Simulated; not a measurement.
## Run report: Al, single-point calculation

- system: Al (Fm-3m, 10 atoms in the cell)
- method: DFT PBE, scalar-relativistic, plane waves, PAW, no spin polarisation

The structure derives from an entry of the Crystallography Open Database. It belongs to a series of runs on one base structure; here: bulk in the cell of the (2 1 0) plane. Figures and captions count atoms from 1; the log counts them from 0 in places.

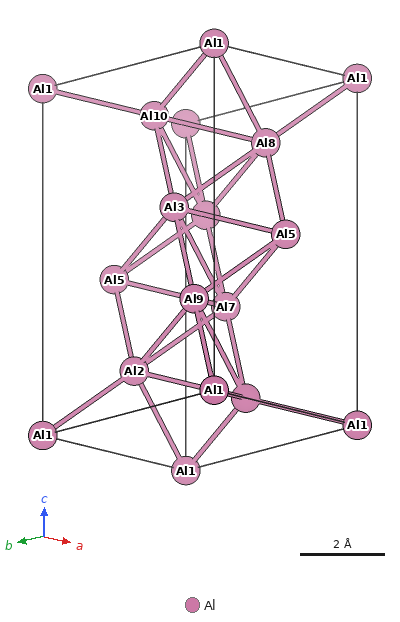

*The structure as given in the input (ball-and-stick view of the cell of the calculation, seen at an oblique angle; atoms are numbered from 1 in the order of the input). An atom can appear more than once, as a periodic image.*

Near neighbours in the periodic cell (some may lie outside the picture): Al has 12 Al at 2.86 Å.

**Input file**
```yaml
crystal:
  lattice:
    - [4.0414568371, 0.0, 0.0]
    - [-2.0207284185, 4.5184861079, 0.0]
    - [0.0, 0.0, 9.0369722158]
  atoms:
    - { symbol: Al, position: [0.0, 0.0, 0.0] }
    - { symbol: Al, position: [0.4, 0.8, 0.2] }
    - { symbol: Al, position: [0.2, 0.4, 0.6] }
    - { symbol: Al, position: [0.7, 0.4, 0.1] }
    - { symbol: Al, position: [0.5, 1.0, 0.5] }
    - { symbol: Al, position: [0.9, 0.8, 0.7] }
    - { symbol: Al, position: [0.8, 0.6, 0.4] }
    - { symbol: Al, position: [0.6, 0.2, 0.8] }
    - { symbol: Al, position: [0.1, 0.2, 0.3] }
    - { symbol: Al, position: [0.3, 0.6, 0.9] }
basis:
  ecutwfc: 420
kpoints:
  mp_grid: { grid: [10, 10, 4] }
hamiltonian:
  xc: pbe
scf:
  occupations: { method: gaussian, width: 0.1 }
output:
  forces: true
  stress: true
  eigenvalues: true
```

Run as:
```bash
dft run input.yaml --threads 4 --pin off --max-ram 11264MiB --backend cpu --events-out ev --progress --plain --runs-dir out
```

**What the program printed**
```
Engine: dft, aarch64-unknown-linux-gnu
Pseudopotentials: kind: paw
Pseudopotential: Al, paw, valence charge 3, recommended cutoff 420 eV (normal), Al.paw
Functional definition: PBE
  parameter kappa = 0.804
  parameter beta = 0.06672455060314922
  exchange = pbe_x(kappa = kappa, mu = beta*pi^2/3)
  correlation = pbe_c(beta = beta)
Crystal: 10 atoms, lattice volume = 165.027 Å³
Basis set: ecut = 420 eV, 3247 PW (Γ), exchange–correlation on 60×72×128 points (8 copies of the dense FFT grid, shifted against one another)
Bands: 25, of which v1, the nominal top of the filled ones, is band 15 counted from 1 (14 counted from 0)
Symmetry: 40 space group operations
Space group: Fm-3m (ITA 225), of the structure as read, at distance tolerance 5.5e-5 Å
k-points: 117 of 400
Non-local potential: Al, projectors of the file, l = 0: 2, l = 1: 2, l = 2: 1
PAW form: soft (Blöchl's): semilocal exchange-correlation on the pseudo side does not see the compensation charge
PAW one-centre angular grid: Al, 110 points (default); XC on 64 Gauss nodes
Initial density: superposition of atomic densities (neutral atoms: chi_scale 0, normalization atom), corrected by the library's trained network
Initial wavefunctions: pseudopotential atomic-orbital guess
Functional: x = pbe(κ = 0.804, μ = 0.2195149727645171), c = pbe(β = 0.06672455060314922)
SCF iter   1: F=—  HF=-5375.009674 eV  |F-HF|=—  |Δ(HF+E_count)|=         —  Δρ=5.14e-4  dr2=1.80e-4  ethr=1.77e-3  ⟨swp⟩=6.5  Hψ=15303  notcnv=0  defer=9
preconditioner: auto → Kerker (q_TF=auto, 2.053 Å⁻¹)  [metal: Δε(μ)=0.010 eV  Ē_g=6.779 eV  σ=0.100 eV  W_gap=0.05  n_scr=26 (ndim 8)  ℏωp=15.8 eV  f_vac=0.000  D(μ)=4.42/eV (n_scr^D=36)]
SCF iter   2: F=—  HF=-5375.010240 eV  |F-HF|=—  |Δ(HF+E_count)|=   5.66e-4  Δρ=2.90e-4  dr2=6.12e-5  ethr=6.00e-7  ⟨swp⟩=2.1  Hψ=5199  notcnv=0  defer=14
SCF iter   3: F=—  HF=-5375.010343 eV  |F-HF|=—  |Δ(HF+E_count)|=   1.02e-4  Δρ=3.01e-5  dr2=1.20e-6  ethr=2.04e-7  ⟨swp⟩=1.9  Hψ=3999  notcnv=0  defer=14
iter 4 did not close the SCF: its close was put off for the readings that it lacked (scf_convergence_deferred on its scf_iter line)
SCF iter   4: F=-5375.010342 eV  HF=-5375.010342 eV  |F-HF|=1.05e-9  |Δ(HF+E_count)|=   1.12e-7  Δρ=8.29e-6  dr2=9.78e-8  ethr=3.99e-9  ⟨swp⟩=1.0  Hψ=2565  notcnv=0  defer=14
iter 5 did not close the SCF: its close was put off for the readings that it lacked (scf_convergence_deferred on its scf_iter line)
SCF iter   5: F=-5375.010342 eV  HF=-5375.010342 eV  |F-HF|=2.32e-10  |Δ(HF+E_count)|=   3.34e-9  Δρ=8.52e-7  dr2=9.32e-10  ethr=3.26e-10  ⟨swp⟩=1.0  Hψ=2565  notcnv=0  defer=14
SCF iter   6: F=-5375.010342 eV  HF=-5375.010342 eV  |F-HF|=1.64e-11  |Δ(HF+E_count)|=  4.39e-10  Δρ=1.64e-7  dr2=4.99e-11  ethr=3.11e-12  ⟨swp⟩=4.8  Hψ=10713  notcnv=0
SCF 1 converged in 6 iterations: F = -5375.010342 eV  dr2 = 4.99e-11
  greatest PAW one-centre occupation: 0.446 electrons in one spin orbital (limit 2), on the Al atom at site 9 (counted from 0), in its partial waves of l = 0
```

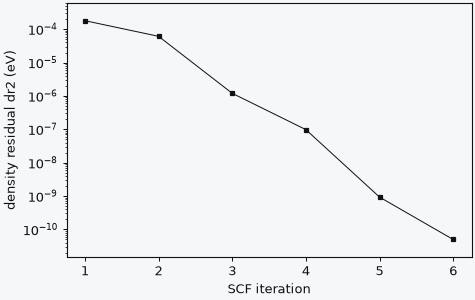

*Convergence of the self-consistent field: density residual dr2 against the SCF iteration.*

The residual falls at every step.

```
SCF converged after 6 iterations
Free energy (F): -5375.010342 eV
Harris-Foulkes:  -5375.010342 eV  (|F-HF|=1.64e-11)
Internal energy: -5374.988235 eV  (E = F + TS)
E sigma→0 (E₀):  -5374.999289 eV
Entropy (-TS):   -0.022107 eV (-2.211 meV/atom)
Fermi energy:    7.952799 eV
--- Per-component energies (eV) ---
  E_band       = 105.687692
  E_kinetic    = 227.675035
  E_local      = 98.919583  (includes V_loc(G=0)·N_el)
  E_nonlocal   = 103.142031
  E_hartree    = 1.046005
  E_xc         = -397.300943
  E_vxc        = -289.549684  (∫ρ·V_xc dr)
  E_paw        = -4673.359394  (= ΣΔE_a)
  E_vpaw       = -36.591246  (= ΣTr[D̂ρ^β])
  E_aug_tail   = -0.000022  (compensation charges beyond the density's cutoff)
  E_ewald      = -735.110531
  E_smearing   = -0.022107  (= −TS)
  E_closure    = 0.000000  (closes the sum)
  Σ components = -5375.010342   (vs F -5375.010342, Δ=0.00e0)
--- Forces (eV/Å), atoms counted from 1 ---
  atom   1  Al     0.00000000     0.00000000     0.00000000
  atom   2  Al     0.00000000    -0.00000000     0.00000000
  atom   3  Al     0.00000000     0.00000000     0.00000000
  atom   4  Al     0.00000000     0.00000000     0.00000000
  atom   5  Al     0.00000000     0.00000000     0.00000000
  atom   6  Al     0.00000000     0.00000000     0.00000000
  atom   7  Al     0.00000000     0.00000000     0.00000000
  atom   8  Al     0.00000000     0.00000000     0.00000000
  atom   9  Al     0.00000000     0.00000000     0.00000000
  atom  10  Al     0.00000000     0.00000000     0.00000000
  max |Σ_I F_I| component: 1.48e-24 eV/Å
--- Stress (GPa, compression-positive) ---
        0.579768      -0.000000      -0.000000
       -0.000000      -0.460834      -0.509706
       -0.000000      -0.509706      -0.132520
  P = ⅓ Tr σ = -0.0045 GPa (-0.045 kbar)
--- Band table (eV; the first three rows and the last of 117) ---
  k-point 0: bands = ["-3.1833", "-1.3830", "-1.3830", "3.8684", "3.8684", "3.8685", "3.8685", "5.0243", "5.5699", "5.5699", "6.3389", "6.6827", "6.6827", "8.1381", "8.1381", "8.3450", "8.3450", "8.3451", "8.3451", "9.7483", "9.7483", "9.7483", "9.7483", "11.0051", "11.0051"]
  k-point 1: bands = ["-3.0701", "-2.1678", "-0.3805", "2.2554", "3.9628", "3.9825", "4.7006", "4.8392", "5.6327", "6.4648", "6.7864", "6.7865", "6.8719", "7.6173", "7.6174", "8.2075", "8.2497", "8.8375", "9.0915", "9.2347", "9.2815", "9.2815", "9.6700", "10.2973", "10.7409"]
  k-point 2: bands = ["-2.7310", "-2.7310", "0.8347", "0.8347", "4.2549", "4.2549", "4.3069", "4.3069", "7.0977", "7.0977", "7.0979", "7.0979", "7.0979", "7.0979", "7.9410", "7.9410", "8.1076", "8.1076", "8.5699", "8.5699", "9.0502", "9.0502", "10.4265", "10.4265", "10.4266"]
  k-point 116: bands = ["-0.8074", "0.0806", "0.6109", "1.3145", "1.4899", "1.8403", "2.1893", "3.2283", "3.8991", "4.4691", "5.4779", "5.8194", "6.1766", "6.4473", "6.7786", "7.6832", "7.8016", "7.9701", "9.2416", "9.8025", "9.9562", "10.7928", "12.1169", "12.2809", "13.1759"]
```

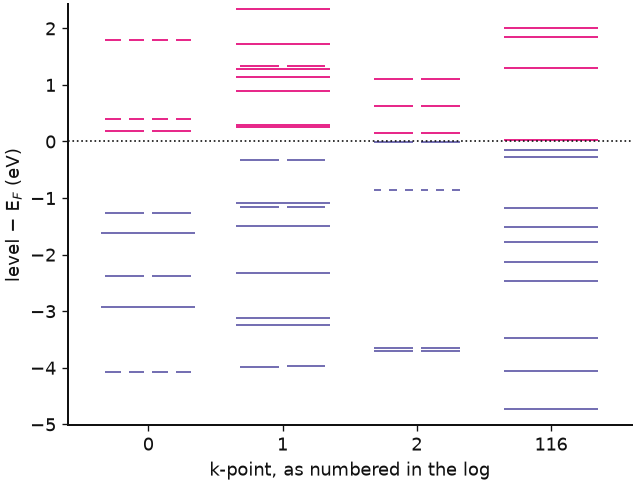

*Kohn–Sham levels near the Fermi level (dotted) at the few k-points that the log prints; levels within 0.02 eV of each other stand side by side.*

The system is metallic on the full mesh.

**Results in brief**

```csv
quantity,value
outcome,converged
space group (tolerance 0.01 Å),Fm-3m (225)
electrons treated,30
free energy,−5375.0103 eV
Fermi energy,7.953 eV
gap on the k-point mesh,none (metallic)
pressure,0.00 GPa
largest force (length of the vector),under 0.001 eV/Å
hardware,"4 threads of Arm Neoverse V2, 24 GiB of memory available, shared host"
wall time,5.2 s (CPU time 20 s)
peak memory,0.68 GiB
```
